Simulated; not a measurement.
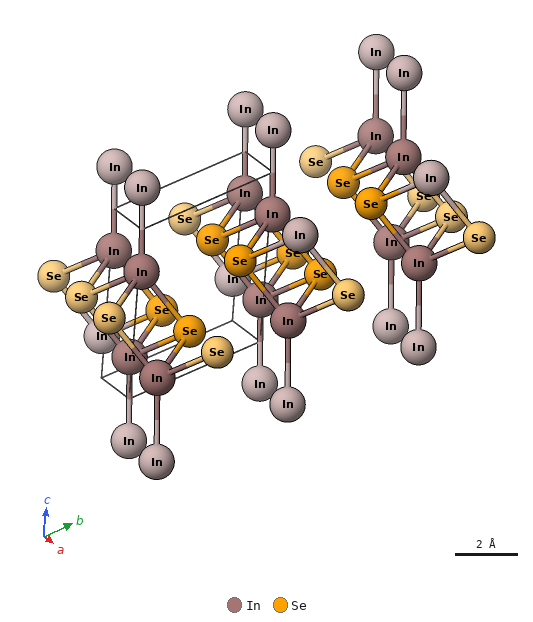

*The structure (ball-and-stick view of the cell of the calculation, set on other vectors, repeated 2 × 2 × 1, seen slightly off an axis; neighbours outside the cell are drawn fainter).*

# Run report: InSe, field-gradient calculation

System: InSe (P-1, 4 atoms in the cell).
Method: DFT, PBE, PAW with the program's default frozen-core files, scalar-relativistic, no spin polarisation.

The structure derives from an entry of the Crystallography Open Database. It belongs to a series of runs on one base structure; here: equal xy, yz and zx shear strains of -3 %, PAW files. Figures and captions count atoms from 1; the log counts them from 0 in places.

### Input
```yaml
crystal:
  lattice:
    - [5.8987276766, -2.1430185402, -0.0571935402]
    - [5.8370776766, 1.9669814598, -0.1188435402]
    - [-1.6642705423, -0.0408636106, 4.3476476418]
  atoms:
    - { symbol: In, position: [0.884, 0.884, 0.005] }
    - { symbol: In, position: [0.116, 0.116, 0.995] }
    - { symbol: Se, position: [0.66, 0.66, 0.642] }
    - { symbol: Se, position: [0.34, 0.34, 0.358] }
kpoints:
  mp_grid: { grid: [7, 7, 6] }
scf:
  occupations: { method: fermi_dirac, width: 0.02 }
hamiltonian:
  xc: pbe
  pseudopotentials: { kind: paw }
output:
  forces: true
  stress: true
  eigenvalues: true
  efg: { contact_densities: true }
  write_density: true
  write_potential: true
  elf: true
  volumetric_format: npy
```

Run on 1 thread of Intel Xeon (Sapphire Rapids), 64 GiB of memory available, shared host.

Command:
```bash
dft run input.yaml --threads 1 --pin off --max-ram 4096MiB --backend cpu --events-out ev --progress --plain --runs-dir out
```

### Log
```
In: output.efg is read without spin–orbit coupling, which moves field gradients at and beside such atoms by some per cent and up to a factor of two; PAW files take it under magnetization.noncollinear and magnetization.spin_orbit
Engine: dft, x86_64-unknown-linux-gnu
Pseudopotentials: kind: paw
Pseudopotential: In, paw, valence charge 13, recommended cutoff 420 eV (normal), In.paw
Pseudopotential: Se, paw, valence charge 16, recommended cutoff 420 eV (normal), Se.paw
Functional definition: PBE
  parameter kappa = 0.804
  parameter beta = 0.06672455060314922
  exchange = pbe_x(kappa = kappa, mu = beta*pi^2/3)
  correlation = pbe_c(beta = beta)
Crystal: 4 atoms, lattice volume = 104.203 Å³
Basis set: ecut = 420 eV, 2035 PW (Γ), exchange–correlation on 90×90×64 points (8 copies of the dense FFT grid, shifted against one another)
Bands: 35, of which v1, the nominal top of the filled ones, is band 29 counted from 1 (28 counted from 0)
Symmetry: 2 space group operations
Space group: P-1 (ITA 2), of the structure as read, at distance tolerance 4.7e-5 Å
k-points: 148 of 294
Non-local potential: In, projectors of the file, l = 0: 2, l = 1: 2, l = 2: 2, l = 3: 2
Non-local potential: Se, projectors of the file, l = 0: 2, l = 1: 2, l = 2: 3, l = 3: 1
PAW form: soft (Blöchl's): semilocal exchange-correlation on the pseudo side does not see the compensation charge
PAW one-centre angular grid: In, 590 points (default); XC on 64 Gauss nodes
PAW one-centre angular grid: Se, 590 points (default); XC on 64 Gauss nodes
Initial density: superposition of atomic densities (neutral atoms: chi_scale 0, normalization atom), corrected by the library's trained network
Initial wavefunctions: pseudopotential atomic-orbital guess
Functional: x = pbe(κ = 0.804, μ = 0.2195149727645171), c = pbe(β = 0.06672455060314922)
SCF iter   1: F=—  HF=-22135.546089 eV  |F-HF|=—  |Δ(HF+E_count)|=         —  Δρ=1.24e-3  dr2=1.65e-3  ethr=1.77e-3  ⟨swp⟩=7.3  Hψ=22086  notcnv=0  defer=1
preconditioner: auto → Resta (q_TF=auto, 2.474 Å⁻¹)  ε∞=3.6  [insulator: Δε(μ)=1.069 eV  Ē_g=14.033 eV  σ=0.020 eV  W_gap=1.00  n_scr=32 (ndim 8)  ℏωp=22.4 eV  f_vac=0.014  D(μ)=0.00/eV (n_scr^D=0)  ε∞_Penn≈3.6]
SCF iter   2: F=—  HF=-22135.544380 eV  |F-HF|=—  |Δ(HF+E_count)|=   1.71e-3  Δρ=6.56e-4  dr2=3.12e-4  ethr=2.84e-6  ⟨swp⟩=2.0  Hψ=11135  notcnv=0  defer=213
SCF iter   3: F=—  HF=-22135.544572 eV  |F-HF|=—  |Δ(HF+E_count)|=   1.92e-4  Δρ=2.81e-4  dr2=6.35e-5  ethr=5.37e-7  ⟨swp⟩=3.0  Hψ=8340  notcnv=0  defer=213
SCF iter   4: F=—  HF=-22135.544641 eV  |F-HF|=—  |Δ(HF+E_count)|=   6.93e-5  Δρ=6.79e-5  dr2=6.29e-6  ethr=1.09e-7  ⟨swp⟩=2.5  Hψ=8733  notcnv=0  defer=213
SCF iter   5: F=—  HF=-22135.544646 eV  |F-HF|=—  |Δ(HF+E_count)|=   4.04e-6  Δρ=2.94e-5  dr2=1.17e-6  ethr=1.09e-8  ⟨swp⟩=2.0  Hψ=9240  notcnv=0  defer=213
SCF iter   6: F=—  HF=-22135.544646 eV  |F-HF|=—  |Δ(HF+E_count)|=   5.11e-7  Δρ=8.26e-6  dr2=1.01e-7  ethr=2.02e-9  ⟨swp⟩=2.0  Hψ=9240  notcnv=0  defer=213
SCF iter   7: F=-22135.544646 eV  HF=-22135.544646 eV  |F-HF|=3.51e-9  |Δ(HF+E_count)|=   9.75e-8  Δρ=2.12e-6  dr2=4.39e-9  ethr=1.72e-10  ⟨swp⟩=12.0  Hψ=32843  notcnv=0
SCF 1 converged in 7 iterations: F = -22135.544646 eV  dr2 = 4.39e-9
  greatest PAW one-centre occupation: 1.000 electrons in one spin orbital (limit 2), on the Se atom at site 3 (counted from 0), in its partial waves of l = 2
```

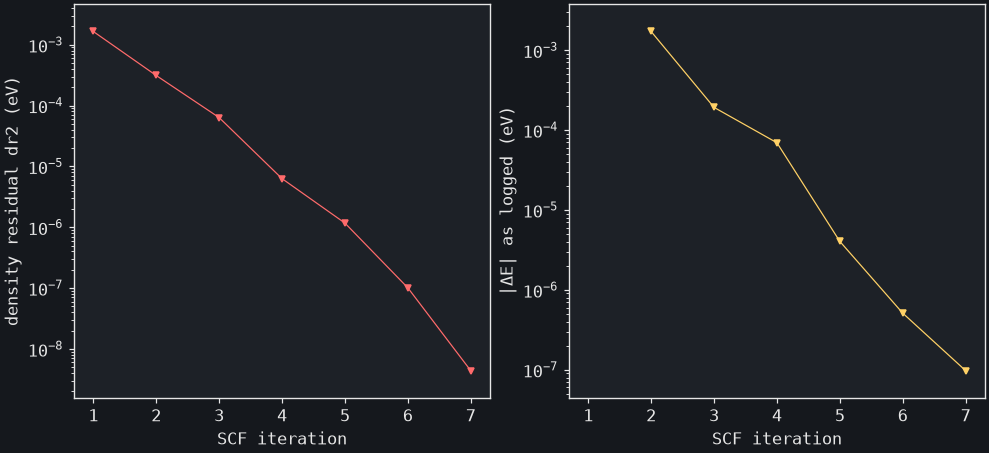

*Convergence of the self-consistent field: density residual dr2 and size of the energy change against the SCF iteration.*

The residual falls at every step.

```
SCF converged after 7 iterations
Free energy (F): -22135.544646 eV
Harris-Foulkes:  -22135.544646 eV  (|F-HF|=3.51e-9)
Internal energy: -22135.544646 eV  (E = F + TS)
E sigma→0 (E₀):  -22135.544646 eV
Fermi energy:    8.991276 eV
--- Per-component energies (eV) ---
  E_band       = -827.182123
  E_kinetic    = 723.381983
  E_local      = -7313.907028  (includes V_loc(G=0)·N_el)
  E_nonlocal   = -457.069062
  E_hartree    = 3392.006253
  E_xc         = -639.614611
  E_vxc        = -395.689900  (∫ρ·V_xc dr)
  E_paw        = -12131.964806  (= ΣΔE_a)
  E_vpaw       = -167.911191  (= ΣTr[D̂ρ^β])
  E_aug_tail   = -0.001132  (compensation charges beyond the density's cutoff)
  E_ewald      = -5708.376244
  E_smearing   = -0.000000  (= −TS)
  E_closure    = 0.000000  (closes the sum)
  Σ components = -22135.544646   (vs F -22135.544646, Δ=0.00e0)
--- Forces (eV/Å), atoms counted from 1 ---
  atom   1  In     0.04759558    -0.03849966     0.67870639
  atom   2  In    -0.04759558     0.03849966    -0.67870639
  atom   3  Se    -0.99653297    -0.11524792    -0.31088805
  atom   4  Se     0.99653297     0.11524792     0.31088805
  max |Σ_I F_I| component: 0.00e0 eV/Å
--- Stress (GPa, compression-positive) ---
        6.183879       0.361207       3.917464
        0.361207       0.970922       0.623203
        3.917464       0.623203       2.897212
  P = ⅓ Tr σ = 3.3507 GPa (33.507 kbar)
--- PAW observables at the nuclei: V_zz in 10²¹ V/m², potentials from the cell's mean, atoms counted from 1 ---
  atom   1  In V_zz =   -20.020237   η = 0.1316   by run symmetry: allowed
            electrostatic potential = -7937.555553 V   contact ρ = 1133028.354454 e/Å³
  atom   2  In V_zz =   -20.020237   η = 0.1316   by run symmetry: allowed
            electrostatic potential = -7937.555553 V   contact ρ = 1133028.354454 e/Å³
  atom   3  Se V_zz =    +8.644378   η = 0.3776   by run symmetry: allowed
            electrostatic potential = -4711.688991 V   contact ρ = 262886.581913 e/Å³
  atom   4  Se V_zz =    +8.644378   η = 0.3776   by run symmetry: allowed
            electrostatic potential = -4711.688991 V   contact ρ = 262886.581913 e/Å³
--- Band table (eV; the first three rows and the last of 148) ---
  k-point 0: bands = ["-38.6458", "-38.6451", "-38.6331", "-38.6327", "-38.6283", "-38.6279", "-38.5941", "-38.5934", "-38.5920", "-38.5918", "-6.2426", "-6.1843", "-5.8766", "-5.8686", "-5.8158", "-5.8099", "-5.7902", "-5.7293", "-5.6995", "-5.5372", "-4.9336", "-2.9216", "3.8896", "4.3877", "4.4413", "5.6153", "6.2756", "6.7353", "7.4134", "11.3096", "12.0581", "12.8696", "13.0157", "13.8084", "14.0383"]
  k-point 1: bands = ["-38.6458", "-38.6451", "-38.6331", "-38.6327", "-38.6283", "-38.6279", "-38.5940", "-38.5935", "-38.5920", "-38.5918", "-6.2453", "-6.1856", "-5.8774", "-5.8595", "-5.8163", "-5.8130", "-5.7911", "-5.7223", "-5.6990", "-5.5383", "-4.8080", "-3.0589", "3.2642", "4.0335", "4.7316", "6.1488", "6.3680", "7.4335", "7.4830", "10.9397", "11.1559", "12.5038", "13.0653", "14.0754", "14.9634"]
  k-point 2: bands = ["-38.6458", "-38.6451", "-38.6330", "-38.6328", "-38.6282", "-38.6280", "-38.5939", "-38.5936", "-38.5920", "-38.5918", "-6.2485", "-6.1883", "-5.8790", "-5.8462", "-5.8186", "-5.8143", "-5.7940", "-5.7109", "-5.6980", "-5.5396", "-4.4577", "-3.4286", "2.5208", "3.4592", "5.5437", "6.6445", "7.0261", "7.5066", "8.0722", "10.0240", "10.5220", "11.9709", "13.0470", "14.6287", "14.8038"]
  k-point 147: bands = ["-38.6459", "-38.6450", "-38.6331", "-38.6328", "-38.6284", "-38.6277", "-38.5939", "-38.5936", "-38.5918", "-38.5917", "-6.2510", "-6.1388", "-5.9809", "-5.9370", "-5.8329", "-5.8128", "-5.7668", "-5.7344", "-5.6800", "-5.5032", "-3.7253", "-3.5156", "2.1232", "3.7634", "5.0864", "6.2879", "6.4846", "7.1181", "7.5244", "9.9406", "10.7261", "12.0902", "12.6075", "13.7859", "13.9006"]
```

### File rho_z.tsv
```
# z_ang	rho[e/angstrom^3]
# format = dft-planar-average/11
# lattice	5.898727677	-2.143018540	-0.057193540
# lattice	5.837077677	1.966981460	-0.118843540
# lattice	-1.664270542	-0.040863611	4.347647642
# sites	4
# site	49	10.366130580	-0.155821097	-0.133878541
# site	49	-0.294595769	-0.061079594	4.305489102
# site	34	6.677169845	-0.142418911	2.675005313
# site	34	3.394364966	-0.074481780	1.496605248
0.000000	9.936907e-1
0.145484	9.365773e-1
0.290968	7.899128e-1
0.436451	6.086636e-1
0.581935	4.457585e-1
0.727419	3.306720e-1
0.872903	2.708795e-1
1.018387	2.665924e-1
1.163870	3.259879e-1
1.309354	4.679346e-1
1.454838	6.758584e-1
1.600322	8.415945e-1
1.745805	8.347501e-1
1.891289	6.641205e-1
2.036773	4.647483e-1
2.182257	3.366970e-1
2.327741	2.962222e-1
2.473224	3.366970e-1
2.618708	4.647483e-1
2.764192	6.641205e-1
2.909676	8.347501e-1
3.055160	8.415945e-1
3.200643	6.758584e-1
3.346127	4.679346e-1
3.491611	3.259879e-1
3.637095	2.665924e-1
3.782579	2.708795e-1
3.928062	3.306720e-1
4.073546	4.457585e-1
4.219030	6.086636e-1
4.364514	7.899128e-1
4.509998	9.365773e-1
```

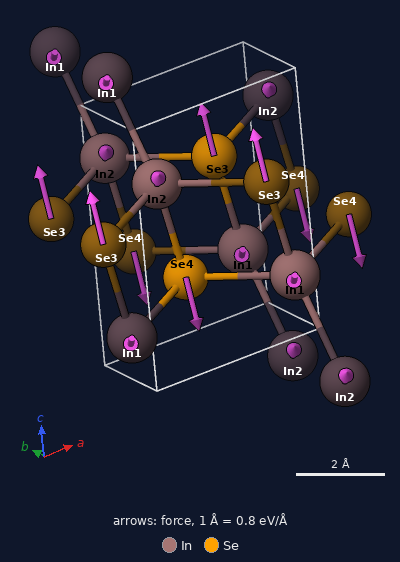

*Forces on the atoms as pink arrows (ball-and-stick view of the cell of the calculation, set on other vectors, seen slightly off an axis; neighbours outside the cell are drawn fainter; atoms are numbered from 1 in the order of the input).*

The largest act on Se3, Se4 (1.05 eV/Å); In1, In2 (0.68 eV/Å). The geometry is not a stationary point of this energy.

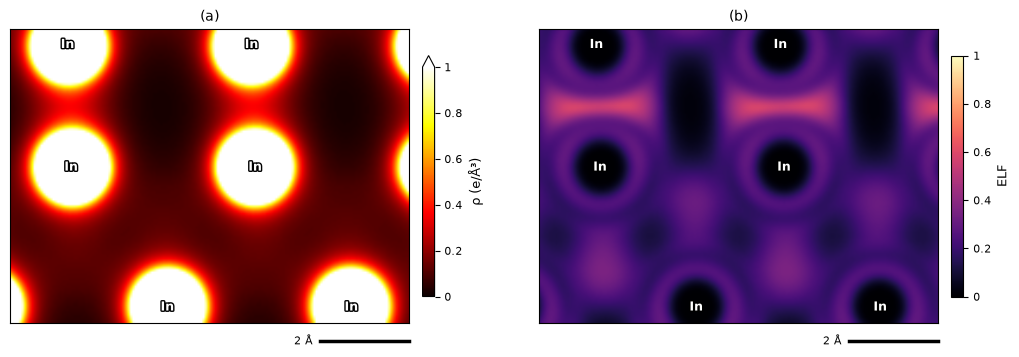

*(a) valence pseudo-density; (b) ELF on the (010) plane of the conventional cell.*

In–In (2.74 Å): ρ at the midpoint is about 0.36 e/Å³; the ELF is about 0.55 at the midpoint. Away from the nuclei the density in this plane falls to 0.02 e/Å³ at its lowest. Core electrons are frozen (PAW), so the fields are smoothed inside the atomic spheres.

### Summary

- outcome: converged
- space group (tolerance 0.01 Å): P-1 (2)
- electrons treated: 58
- free energy: −22135.5446 eV
- Fermi energy: 8.991 eV
- gap on the k-point mesh: 1.07 eV
- pressure: 3.35 GPa
- field gradient V_zz (10²¹ V/m²): In −20.02, In −20.02, Se 8.64, Se 8.64
- largest force (length of the vector): 1.050 eV/Å
- wall time: 32 s
- peak memory: 0.72 GiB

### Notes

Warnings of the run: the field gradients leave out spin–orbit coupling.
